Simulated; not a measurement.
## Geometry relaxation of Al6O7 (part 1 of 3)

The run: geometry relaxation of Al6O7 (slab, 13 atoms in the cell). Method and program: DFT LDA, scalar-relativistic, plane waves, PAW, spin-polarised.

The structure derives from an entry of the Crystallography Open Database. The input holds or restrains some coordinates. Forces given for the steps count only the free coordinates.

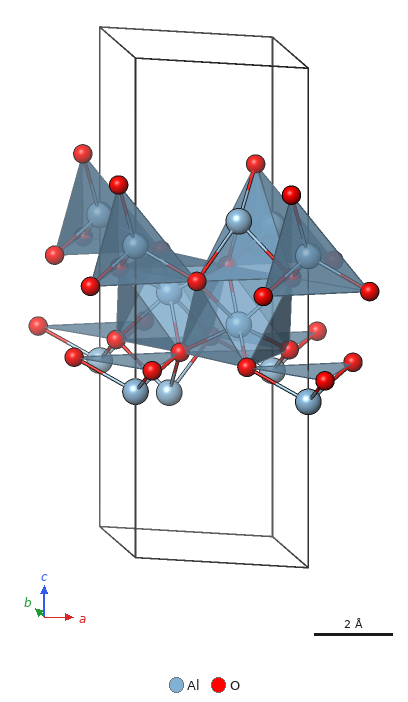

Fig. 1: The structure as given in the input (polyhedral view of the cell of the calculation, with the vacuum cut short, seen slightly off an axis; polyhedra are completed across the faces of the cell). An atom can appear more than once, as a periodic image.

Input file
```yaml
crystal:
  lattice:
    - [4.7291887846, 0.0, 0.0]
    - [-2.3645943923, 4.0955976268, 0.0]
    - [0.0, 0.0, 23.7791355199]
  atoms:
    - { symbol: Al, position: [0.3333333333, 0.6666666667, 0.3574562243] }
    - { symbol: Al, position: [0.0, 0.0, 0.3777221922] }
    - { symbol: O, position: [0.3333333333, 0.3608066534, 0.4127677674] }
    - { symbol: O, position: [0.6391933466, 0.9725266799, 0.4127677674] }
    - { symbol: O, position: [0.0274733201, 0.6666666667, 0.4127677674] }
    - { symbol: Al, position: [0.6666666667, 0.3333333333, 0.4478133426] }
    - { symbol: Al, position: [0.3333333333, 0.6666666667, 0.4687882014] }
    - { symbol: O, position: [0.6645214553, 0.6396109391, 0.5030030955] }
    - { symbol: O, position: [0.3603890609, 0.0249105162, 0.5030030955] }
    - { symbol: O, position: [0.9750894838, 0.3354785447, 0.5030030955] }
    - { symbol: Al, position: [0.0, 0.0, 0.5393094868] }
    - { symbol: Al, position: [0.6666666667, 0.3333333333, 0.5623206459] }
    - { symbol: O, position: [0.8333333333, 0.6666666667, 0.6161493479], spin: 2.0 }
basis:
  ecutwfc: 420
kpoints:
  mp_grid: { grid: [6, 6, 1] }
hamiltonian:
  xc: lda
scf:
  occupations: { method: gaussian, width: 0.05 }
output:
  forces: true
  eigenvalues: true
  populations: true
  write_density: true
  write_potential: true
  elf: true
  volumetric_format: npy
magnetization:
  spin_polarized: true
relax:
  adjacent_minimum: "off"
  f_tol: 0.03
  max_steps: 70
  constraints: [{ sites: [0, 1, 2, 3, 4, 5] }]
efield:
  axis: 3
  dipole_correction: true
```

Hardware: 2 threads of Intel Xeon @ 2.50GHz (Skylake/Cascade Lake), 189 GiB of memory available, shared host.

Launch command:
```bash
dft run input.yaml --threads 2 --pin off --max-ram 5120MiB --backend cpu --events-out ev --progress --plain --runs-dir out
```

Log
```
Engine: dft, x86_64-unknown-linux-gnu
Pseudopotentials: kind: paw
Pseudopotential: Al, paw, valence charge 3, recommended cutoff 420 eV (normal), Al.paw
Pseudopotential: O, paw, valence charge 6, recommended cutoff 420 eV (normal), O.paw
Functional definition: SPW92
  exchange = slater_x
  correlation = pw_c
Crystal: 13 atoms, lattice volume = 460.575 Å³
Basis set: ecut = 420 eV, 8989 PW (Γ)
Bands: 44, of which v1, the nominal top of the filled ones, is band 30 counted from 1 (29 counted from 0)
Symmetry: 1 space group operations
k-points: 20 of 36 (time reversal used)
Non-local potential: Al, projectors of the file, l = 0: 2, l = 1: 2, l = 2: 1
Non-local potential: O, projectors of the file, l = 0: 2, l = 1: 2, l = 2: 1
PAW form: soft (Blöchl's): semilocal exchange-correlation on the pseudo side does not see the compensation charge
PAW frozen core: Al, regenerated for the run's functional, and the local potential with it (the file was generated under x = pbe(κ = 0.804, μ = 0.2195149727645171), c = pbe(β = 0.06672455060314922))
PAW frozen core: O, regenerated for the run's functional, and the local potential with it (the file was generated under x = pbe(κ = 0.804, μ = 0.2195149727645171), c = pbe(β = 0.06672455060314922))
PAW one-centre angular grid: Al, 110 points (default); XC on 64 Gauss nodes
PAW one-centre angular grid: O, 110 points (default); XC on 64 Gauss nodes
Initial density: superposition of atomic densities (neutral atoms: chi_scale 0, normalization atom)
Starting moments: Σ|m| = 2 μB on 1 of 13 sites
Initial wavefunctions: pseudopotential atomic-orbital guess
Functional: x = slater, c = lda
SCF iter   1: F=—  HF=-6983.882412 eV  |F-HF|=—  |Δ(HF+E_count)|=         —  Δρ=5.58e-2 (↑3.94e-2 ↓5.58e-2)  dr2=3.93e1  dr2_m=2.36e0  M=0.303 μB ∫|m|=0.672 μB  β_m=0.30  ethr=3.10e-3  p=-0.000 e·Å  D=-3.17e-7 V/Å  ΔV_dip=0.00 eV  dr2_dipole=2.59e0  V_vac-E_F(+/−)=6.58/6.58 eV  ⟨swp⟩=10.0  Hψ=10554  notcnv=0  defer=90
efield: sawtooth ramp at fractional position 0.9368 (placed from the atoms, in the widest stretch of the axis that holds none; the zero of the levels goes with the place), width 0.1000; the density the first Hamiltonian is built on has a dipole p = -0.000 e·Å; the dipole correction subtracts the counter field D = -3.17e-7 V/Å, which shifts the + side's vacuum level by +0.00 eV against the − side's; the planar-averaged density in the ramp window peaks in size at 2.8e-6 e/Å³
preconditioner: auto → LDOS  [metal: Δε(μ)=0.003 eV  Ē_g=13.071 eV  σ=0.050 eV  W_gap=0.03  n_scr=68 (ndim 8)  ℏωp=11.9 eV  f_vac=0.610  D(μ)=7.01/eV (n_scr^D=42)]
spin=Collinear: LDOS preconditioning applied to the charge; magnetization (m = ρ↑ − ρ↓) channel mixes plain (no charge-response kernel on spin).
SCF iter   2: F=—  HF=-6978.372161 eV  |F-HF|=—  |Δ(HF+E_count)|=    5.51e0  Δρ=3.65e-2 (↑2.36e-2 ↓3.65e-2)  dr2=1.78e1  dr2_m=1.16e0  M=0.171 μB ∫|m|=0.586 μB  β_m=0.30  ethr=3.10e-3  p=-0.029 e·Å  D=-1.13e-2 V/Å  ΔV_dip=0.27 eV  dr2_dipole=1.42e0  V_vac-E_F(+/−)=6.75/6.48 eV  ⟨swp⟩=3.4  Hψ=4151  notcnv=0  defer=325  κ⁻¹=1.0e0(r=1)
SCF iter   3: F=—  HF=-6974.989501 eV  |F-HF|=—  |Δ(HF+E_count)|=    3.38e0  Δρ=1.62e-2 (↑1.50e-2 ↓1.62e-2)  dr2=3.66e0  dr2_m=4.91e-1  M=0.251 μB ∫|m|=0.541 μB  β_m=0.30  ethr=3.10e-3  p=-0.099 e·Å  D=-3.91e-2 V/Å  ΔV_dip=0.93 eV  dr2_dipole=1.44e-1  V_vac-E_F(+/−)=7.03/6.10 eV  ⟨swp⟩=3.8  Hψ=4163  notcnv=0  defer=335  κ⁻¹=2.6e-2(r=2)
SCF iter   4: F=—  HF=-6974.295192 eV  |F-HF|=—  |Δ(HF+E_count)|=   6.94e-1  Δρ=1.05e-2 (↑1.05e-2 ↓9.08e-3)  dr2=1.24e0  dr2_m=2.76e-1  M=0.241 μB ∫|m|=0.448 μB  β_m=0.30  ethr=3.10e-3  p=-0.170 e·Å  D=-6.66e-2 V/Å  ΔV_dip=1.58 eV  dr2_dipole=1.96e-2  V_vac-E_F(+/−)=7.07/5.48 eV  ⟨swp⟩=3.3  Hψ=3082  notcnv=0  defer=343  κ⁻¹=8.3e-3(r=3)
SCF iter   5: F=—  HF=-6974.084313 eV  |F-HF|=—  |Δ(HF+E_count)|=   2.11e-1  Δρ=8.47e-3 (↑8.47e-3 ↓5.43e-3)  dr2=6.90e-1  dr2_m=1.66e-1  M=0.193 μB ∫|m|=0.405 μB  β_m=0.30  ethr=2.07e-3  p=-0.244 e·Å  D=-9.59e-2 V/Å  ΔV_dip=2.28 eV  dr2_dipole=1.58e-1  V_vac-E_F(+/−)=7.15/4.87 eV  ⟨swp⟩=4.2  Hψ=2721  notcnv=0  defer=343  κ⁻¹=5.7e-3(r=4)
SCF iter   6: F=—  HF=-6974.106273 eV  |F-HF|=—  |Δ(HF+E_count)|=   2.20e-2  Δρ=6.59e-3 (↑6.59e-3 ↓5.83e-3)  dr2=2.44e-1  dr2_m=1.32e-1  M=0.084 μB ∫|m|=0.297 μB  β_m=0.30  ethr=1.15e-3  p=-0.240 e·Å  D=-9.43e-2 V/Å  ΔV_dip=2.24 eV  dr2_dipole=1.20e-2  V_vac-E_F(+/−)=7.14/4.89 eV  ⟨swp⟩=1.2  Hψ=2091  notcnv=0  defer=344  κ⁻¹=6.2e-4(r=5)
SCF iter   7: F=—  HF=-6974.098905 eV  |F-HF|=—  |Δ(HF+E_count)|=   7.37e-3  Δρ=5.09e-3 (↑4.59e-3 ↓5.09e-3)  dr2=1.02e-1  dr2_m=8.79e-2  M=0.051 μB ∫|m|=0.248 μB  β_m=0.30  ethr=4.06e-4  p=-0.254 e·Å  D=-9.97e-2 V/Å  ΔV_dip=2.37 eV  dr2_dipole=2.16e-2  V_vac-E_F(+/−)=7.22/4.85 eV  ⟨swp⟩=4.6  Hψ=2890  notcnv=0  defer=351  κ⁻¹=2.1e-4(r=6)
SCF iter   8: F=—  HF=-6974.102857 eV  |F-HF|=—  |Δ(HF+E_count)|=   3.95e-3  Δρ=4.08e-3 (↑4.08e-3 ↓3.33e-3)  dr2=3.64e-2  dr2_m=5.54e-2  M=0.053 μB ∫|m|=0.209 μB  β_m=0.37  ethr=1.70e-4  p=-0.249 e·Å  D=-9.80e-2 V/Å  ΔV_dip=2.33 eV  dr2_dipole=1.24e-2  V_vac-E_F(+/−)=7.25/4.92 eV  ⟨swp⟩=2.0  Hψ=2456  notcnv=0  defer=358
Mixer restart at iter 8: flushing history
spin-set hold released at iteration 8 (site moments contracting): the magnetisation degrees of freedom join the quasi-Newton model from the next iteration; the mixer history was flushed
SCF iter   9: F=—  HF=-6974.114236 eV  |F-HF|=—  |Δ(HF+E_count)|=   1.14e-2  Δρ=2.79e-3 (↑2.79e-3 ↓2.73e-3)  dr2=1.76e-2  dr2_m=3.09e-2  M=0.052 μB ∫|m|=0.175 μB  β_m=0.65  ethr=6.06e-5  p=-0.245 e·Å  D=-9.61e-2 V/Å  ΔV_dip=2.29 eV  dr2_dipole=6.01e-3  V_vac-E_F(+/−)=7.23/4.95 eV  ⟨swp⟩=1.6  Hψ=1755  notcnv=0  defer=358
density mixer auto → msr1: a metal under ldos (density of states about μ 0.50 of a free-electron gas's, 68 screened modes)
SCF iter  10: F=—  HF=-6974.133591 eV  |F-HF|=—  |Δ(HF+E_count)|=   1.94e-2  Δρ=1.30e-3 (↑1.30e-3 ↓3.43e-4)  dr2=1.27e-2  dr2_m=1.40e-3  M=0.036 μB ∫|m|=0.065 μB  β_m=0.56  ethr=2.93e-5  p=-0.236 e·Å  D=-9.26e-2 V/Å  ΔV_dip=2.20 eV  dr2_dipole=4.02e-5  V_vac-E_F(+/−)=7.24/5.04 eV  ⟨swp⟩=2.5  Hψ=2823  notcnv=0  defer=358
SCF iter  11: F=—  HF=-6974.132663 eV  |F-HF|=—  |Δ(HF+E_count)|=   9.28e-4  Δρ=3.69e-4 (↑2.20e-4 ↓3.69e-4)  dr2=1.77e-3  dr2_m=3.23e-4  M=0.023 μB ∫|m|=0.038 μB  β_m=0.78  ethr=2.11e-5  p=-0.232 e·Å  D=-9.13e-2 V/Å  ΔV_dip=2.17 eV  dr2_dipole=5.89e-4  V_vac-E_F(+/−)=7.23/5.06 eV  ⟨swp⟩=2.2  Hψ=2594  notcnv=0  defer=358
SCF iter  12: F=—  HF=-6974.133013 eV  |F-HF|=—  |Δ(HF+E_count)|=   3.50e-4  Δρ=1.95e-4 (↑1.32e-4 ↓1.95e-4)  dr2=6.15e-5  dr2_m=1.06e-4  M=0.018 μB ∫|m|=0.027 μB  β_m=0.89  ethr=2.95e-6  p=-0.234 e·Å  D=-9.19e-2 V/Å  ΔV_dip=2.18 eV  dr2_dipole=8.06e-7  V_vac-E_F(+/−)=7.24/5.05 eV  ⟨swp⟩=2.1  Hψ=1820  notcnv=0  defer=358
SCF iter  13: F=—  HF=-6974.133110 eV  |F-HF|=—  |Δ(HF+E_count)|=   9.67e-5  Δρ=5.35e-5 (↑5.35e-5 ↓3.45e-5)  dr2=1.02e-5  dr2_m=6.22e-6  M=0.011 μB ∫|m|=0.014 μB  β_m=0.95  ethr=3.75e-8  p=-0.234 e·Å  D=-9.19e-2 V/Å  ΔV_dip=2.19 eV  dr2_dipole=1.63e-9  V_vac-E_F(+/−)=7.24/5.06 eV  ⟨swp⟩=34.5  Hψ=26980  notcnv=0
SCF iter  14: F=—  HF=-6974.133131 eV  |F-HF|=—  |Δ(HF+E_count)|=   2.17e-5  Δρ=2.66e-5 (↑2.49e-5 ↓2.66e-5)  dr2=6.88e-6  dr2_m=1.19e-6  M=0.008 μB ∫|m|=0.009 μB  β_m=0.90  ethr=1.70e-8  p=-0.234 e·Å  D=-9.19e-2 V/Å  ΔV_dip=2.18 eV  dr2_dipole=1.47e-7  V_vac-E_F(+/−)=7.24/5.05 eV  ⟨swp⟩=20.5  Hψ=18212  notcnv=0
SCF iter  15: F=—  HF=-6974.133136 eV  |F-HF|=—  |Δ(HF+E_count)|=   4.80e-6  Δρ=1.88e-5 (↑1.63e-5 ↓1.88e-5)  dr2=3.44e-6  dr2_m=5.48e-7  M=0.006 μB ∫|m|=0.007 μB  β_m=0.86  ethr=1.15e-8  p=-0.234 e·Å  D=-9.19e-2 V/Å  ΔV_dip=2.18 eV  dr2_dipole=3.76e-7  V_vac-E_F(+/−)=7.24/5.05 eV  ⟨swp⟩=17.5  Hψ=17520  notcnv=0
SCF iter  16: F=—  HF=-6974.133139 eV  |F-HF|=—  |Δ(HF+E_count)|=   2.67e-6  Δρ=1.02e-5 (↑8.08e-6 ↓1.02e-5)  dr2=5.99e-7  dr2_m=3.12e-7  M=0.004 μB ∫|m|=0.005 μB  β_m=0.92  ethr=5.73e-9  p=-0.234 e·Å  D=-9.19e-2 V/Å  ΔV_dip=2.18 eV  dr2_dipole=1.60e-7  V_vac-E_F(+/−)=7.24/5.05 eV  ⟨swp⟩=16.4  Hψ=16292  notcnv=0
SCF iter  17: F=—  HF=-6974.133140 eV  |F-HF|=—  |Δ(HF+E_count)|=   1.35e-6  Δρ=5.25e-6 (↑5.25e-6 ↓4.80e-6)  dr2=1.08e-7  dr2_m=9.33e-8  M=0.002 μB ∫|m|=0.003 μB  β_m=0.96  ethr=9.98e-10  p=-0.234 e·Å  D=-9.19e-2 V/Å  ΔV_dip=2.19 eV  dr2_dipole=1.99e-8  V_vac-E_F(+/−)=7.24/5.05 eV  ⟨swp⟩=14.8  Hψ=15128  notcnv=0
SCF iter  18: F=—  HF=-6974.133141 eV  |F-HF|=—  |Δ(HF+E_count)|=   6.00e-7  Δρ=2.64e-6 (↑2.64e-6 ↓2.57e-6)  dr2=6.23e-8  dr2_m=1.67e-8  M=0.001 μB ∫|m|=0.001 μB  β_m=0.89  ethr=1.79e-10  p=-0.234 e·Å  D=-9.19e-2 V/Å  ΔV_dip=2.19 eV  dr2_dipole=1.35e-9  V_vac-E_F(+/−)=7.24/5.05 eV  ⟨swp⟩=14.3  Hψ=14366  notcnv=0
SCF iter  19: F=-6974.133141 eV  HF=-6974.133141 eV  |F-HF|=1.53e-8  |Δ(HF+E_count)|=   1.36e-7  Δρ=1.33e-6 (↑1.20e-6 ↓1.33e-6)  dr2=2.14e-8  dr2_m=1.74e-9  M=0.000 μB ∫|m|=0.000 μB  ethr=1.04e-10  p=-0.234 e·Å  D=-9.19e-2 V/Å  ΔV_dip=2.19 eV  dr2_dipole=1.77e-11  V_vac-E_F(+/−)=7.24/5.05 eV  ⟨swp⟩=13.5  Hψ=13620  notcnv=0
WARN: the starting moments were not kept: the SCF closed with an absolute magnetisation of 3.2e-4 μB, where they sum to 2 μB in size (1 site). That is at most 0.1 of that sum. Measured as dr2_m measures the in/out step, that magnetisation stands 1.5e-8 eV from none, at or under the dr2_threshold of 2.3e-5 eV: it is no larger than a step whose dr2_m would equal this threshold. The system may hold no moment; this SCF shows only that its start led to no more than that. To try another start: raise the starting moments (crystal.atoms[].spin, magnetization.per_species, magnetization.initial_magnetization, or on a non-collinear deck that types none of these the spinor_matrix: blocks that start its atoms; where the total moment is fixed, keep their sum and leave initial_magnetization as it is; typed ones take the place of any that the run laid by itself, positive ones on a crystal's lanthanoids without a Hubbard term where scf.initial_density.shell_occupations: [] is typed) or, if the notice of its spin-set hold's release reads "site moments contracting" or "site moments show no strong build", lengthen the hold (scf.mixing.spin_hold: { on: { confirm: 4 } }). Each may lead to a state that holds a moment. A second SCF, from the converged charge density, with the starting moments and any scf.initial_density.shell_occupations laid on it anew, would have followed, and was not run: the deck does not ask for one (magnetization.retry_lost_moments is false, the default). To let it run, set magnetization.retry_lost_moments: true and run the deck again, where that key's refused combinations let it; where memory then withholds it, that run's warning says so.
SCF 1 converged in 19 iterations: F = -6974.133141 eV  dr2 = 2.14e-8
  greatest PAW one-centre occupation: 0.871 electrons in one spin orbital (limit 2), on the O atom at site 12 (counted from 0), in its partial waves of l = 0
relax step   1: F+E_penalty+E_count = -6974.13314106 eV  Δ(F+E_penalty+E_count) = +0.000e0 eV  max|allowed force component| = 4.785e0 eV/Å  Δτ_max = 0.0000 Å  (19 SCF iters, dr2 threshold 2.25e-5 eV, accepted)
Initial density: handed on by an earlier stage of this run
Starting moments: Σ|m| = 2 μB on 1 of 13 sites; this step starts from the density that it was given
Initial wavefunctions: those handed on with the density
iter 1 solved again at ethr=5.15e-4 eV; its pass at ethr=3.10e-3 eV (dr2=3.09e-1 eV) is discarded
```

The LDA relaxation behind this (13 atoms in its input) needed 33 min on 2 threads of Intel Xeon at 2.5 GHz (Skylake/Cascade Lake). The machine was shared, and the program was a development build.
